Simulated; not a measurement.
## Single-point calculation of ZnH₂SeO

System: ZnH₂SeO.
Method: RKS CAM-B3LYP-D4/def2-TZVPP.

The geometry comes from this level: PBE0-D4/def2-TZVP.

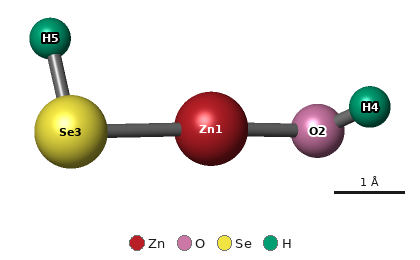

The structure as given in the input (ball-and-stick view, seen at a tilt; atoms are numbered from 1 in the order of the input). Sticks mark near contacts. Bond lengths as drawn: H–O 0.96 Å, H–Se 1.47 Å, O–Zn 1.78 Å and Se–Zn 2.27 Å.

**Summary**

| quantity | value |
| --- | --- |
| outcome | converged |
| total energy | −115857.5014 eV |
| mean-field energy | −115857.4310 eV |
| dispersion energy | −0.0704 eV |
| SCF solution under orbital rotations | stable |
| hardware | 4 threads of Arm Neoverse V1, 23 GiB of memory available, shared host |
| wall time | 2 s (CPU time 7.4 s) |
| peak memory | 0.46 GiB |

**The input**
```yaml
crystal:
  periodic: [false, false, false]
  atoms:
    - {symbol: Zn, position_ang: [-0.341186, -0.630542, -0.813314]}
    - {symbol: O, position_ang: [0.460278, -2.146862, -0.353018]}
    - {symbol: Se, position_ang: [-1.381589, 1.254602, -1.537099]}
    - {symbol: H, position_ang: [0.618522, -2.264263, 0.585290]}
    - {symbol: H, position_ang: [-0.089382, 1.944689, -1.663150]}
basis:
  gaussian: {orbitals: def2-TZVPP}
hamiltonian: {xc: {name: CAM-B3LYP}, dispersion: d4}
```

Launch command:
```bash
dft run in.yaml --threads 4 --pin off --events-out ev --progress --plain --max-ram 9574MiB
```

**Log**
```
Functional definition: CAM-B3LYP
  name "CAM-B3LYP"
  cite "Yanai, Tew & Handy, Chem. Phys. Lett. 393, 51 (2004) doi:10.1016/j.cplett.2004.06.011"
  cite "Iikura, Tsuneda, Yanai & Hirao, J. Chem. Phys. 115, 3540 (2001) doi:10.1063/1.1383587"
  cite "Becke, Phys. Rev. A 38, 3098 (1988) doi:10.1103/PhysRevA.38.3098"
  cite "Lee, Yang & Parr, Phys. Rev. B 37, 785 (1988) doi:10.1103/PhysRevB.37.785"
  cite "Vosko, Wilk & Nusair, Can. J. Phys. 58, 1200 (1980) doi:10.1139/p80-159"
  parameter alpha = 0.19
  parameter beta = 0.46
  parameter omega = 0.33/bohr
  parameter ac = 0.81
  # Exact exchange under (alpha + beta erf(omega r))/r, Becke's under what is left of 1/r.
  exchange = (1 - alpha - beta)*b88_x + beta*b88_x_sr(omega) + alpha*exact_x + beta*exact_x_lr(omega)
  correlation = (1 - ac)*vwn5_c + ac*lyp_c
1224 factors; their error is unknown
208 factors; integrals over basis functions are off by at most 5.3e-5 eV
mean field evaluation 1: about -115850.4397 eV, gradient 6.7e1 eV
mean field evaluation 2: about -115831.0693 eV, gradient 1.3e2 eV
mean field evaluation 4: about -115857.0128 eV, gradient 5.9e0 eV
mean field evaluation 8: about -115857.4308 eV, gradient 3.3e-1 eV
mean field evaluation 16: about -115857.4309 eV, gradient 1.8e-5 eV
mean field -115857.43089957 eV, -4257.6820545722 hartree, gradient 1.8e-5 eV, S^2 0.000000; 0 other end points of the search recorded, 0 dependent functions left out
reference -115857.43101194 eV, -4257.6820587015 hartree; 37, 37 occupied and 134, 134 virtual orbitals, 1224 factors
Total energy: -115857.50143572 eV, -4257.6846467278 hartree
```
